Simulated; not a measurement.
# GdSi2Rh2 (I4/mmm): projected density of states in Python

The task is a projected density of states, for GdSi2Rh2 (I4/mmm).

Computed with the Python package of the program. Level of theory: DFT PBEsol, plane waves, PAW.

### Step 1. Starting point

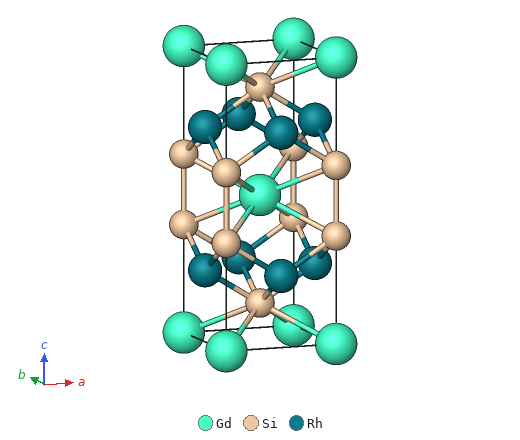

The structure that the script starts from, seen slightly off an axis (gadolinium teal, silicon light orange, rhodium blue). The cell is the conventional one. Atoms on cell faces are repeated.

The script holds or builds the structure itself.

### Step 2. Script

Contents of gdsi2rh2_pdos.py:

```python
import dft as az
import matplotlib.pyplot as plt
import numpy as np


def main() -> None:
    lattice = az.Lattice.of(
        [-2.02712119, 2.02712119, 5.00636848],
        [2.02712119, -2.02712119, 5.00636848],
        [2.02712119, 2.02712119, -5.00636848],
    )
    sites = [
        ('Gd', [0.0, 0.0, 0.0]),
        ('Si', [0.62313372, 0.62313372, 0.0]),
        ('Si', [0.37686628, 0.37686628, 0.0]),
        ('Rh', [0.75, 0.25, 0.5]),
        ('Rh', [0.25, 0.75, 0.5]),
    ]
    structure = az.Crystal(lattice=lattice)
    for symbol, position in sites:
        structure = structure.atom(symbol, position)
    structure = structure.moments(Gd=7)

    model = (
        structure.calculation()
        .functional('PBEsol')
        .occupations('Fermi-Dirac', width=0.1)
        .spin(az.SpinTreatment.COLLINEAR)
        .kpoints(9, center='gamma')
        .scf(extra_bands=16)
        .density_of_states(projected=True, energy_step=0.1)
    )
    planned = model.session().plan(threads=1)
    facts = planned.describe()
    print('plan:', facts['n_bands'], 'bands,', len(facts['kpoints_frac']), 'k-points, plane waves', facts['n_pw_range'], 'grid', facts['fft_dense'])
    res = planned.execute()
    data = res.report

    dos = res.density_of_states()
    energy = np.asarray(dos.energies_ev) - dos.fermi_ev
    curves = {}
    for site in res.projected_density_of_states().sites:
        for shell in site.shells:
            weight = sum(np.sum(curve.g_bin_mean_per_ev, axis=0) for curve in shell.curves)
            name = f'{site.species} {shell.label}'
            curves[name] = curves.get(name, 0) + weight

    window = (energy > -8) & (energy < 6)
    fig, ax = plt.subplots(figsize=(5.5, 3.5))
    for name, g in curves.items():
        if g[window].max() > 0.05:
            ax.plot(energy[window], g[window], label=name, lw=1)
            print(f'{name:8s} peak {g[window].max():7.3f} states/eV at {energy[window][g[window].argmax()]:6.2f} eV')
    ax.set(xlabel='E - E_F (eV)', ylabel='states/eV')
    ax.legend(fontsize=7)
    fig.tight_layout()
    fig.savefig('pdos.png', dpi=100)


if __name__ == '__main__':
    main()
```

### Step 3. The run

Command:

```
$ python gdsi2rh2_pdos.py
```

The program printed:

```text
DeckWarning: basis.ecutwfc = 420 eV, auto-derived from the records' recommended cutoffs: set by Gd (normal level)
plan: 46 bands, 75 k-points, plane waves [1594, 1637] grid [30, 30, 40]
Gd 6S    peak   0.402 states/eV at   5.90 eV
Gd 5D    peak   2.067 states/eV at   4.30 eV
Gd 4F    peak  36.632 states/eV at  -4.30 eV
Si 3S    peak   1.187 states/eV at  -7.80 eV
Si 3P    peak   1.765 states/eV at  -3.70 eV
Rh 5S    peak   0.437 states/eV at   5.90 eV
Rh 4D    peak   6.471 states/eV at  -3.70 eV
```

(Warnings from the package without file and line.)

Wall time 48 s (1 thread of Intel Xeon Platinum 8259CL at 2.50GHz (Skylake/Cascade Lake), shared host); peak memory 0.84 GiB.

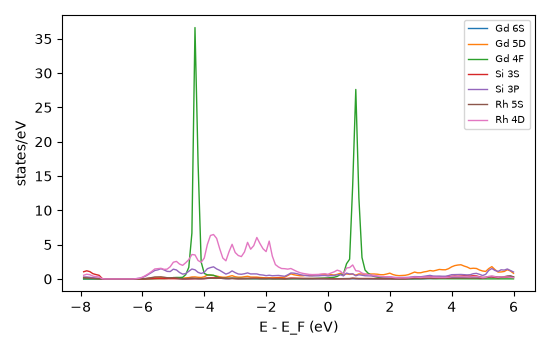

pdos.png, as the script drew it.

Lines on the test bed's own set-up are left out of the output.

### Step 4. The run's own record

The report of the run holds:

| item | value |
| --- | --- |
| SCF cycles in all | 12 |
| k-points solved | 75 |
| plane waves | 1629 |
| bands | 46 |
| valence electrons | 60 |
| free energy (eV) | -23154.30195 |
| Fermi level (eV) | 15.957 |

### Step 5. Outcome

| quantity | value |
| --- | --- |
| free energy | -23154.3020 eV (-4630.8604 eV/atom) |
| gap on the mesh | none |
| moment, net / absolute | 7.09 / 7.13 μB per cell |

The mesh shows no gap. What to keep in mind:
- Open f shells: without a Hubbard U, without spin-orbit coupling; the state reached hangs on the start and needn't be the lowest.
- Peaks are the largest values inside the energy window taken; deeper bands lie outside it.
- The structure comes from a database of computed cells and needn't be a stable or known phase.
- Curves are summed over the cell's atoms. Only shells that the potentials hold have channels, so projections don't add up to the total, least of all where a shell is missing (p of most metals); heights and places of peaks move with the mesh.
- The computed bands are complete only to about 6.2 eV above the Fermi level; beyond that the density of states is undercounted.
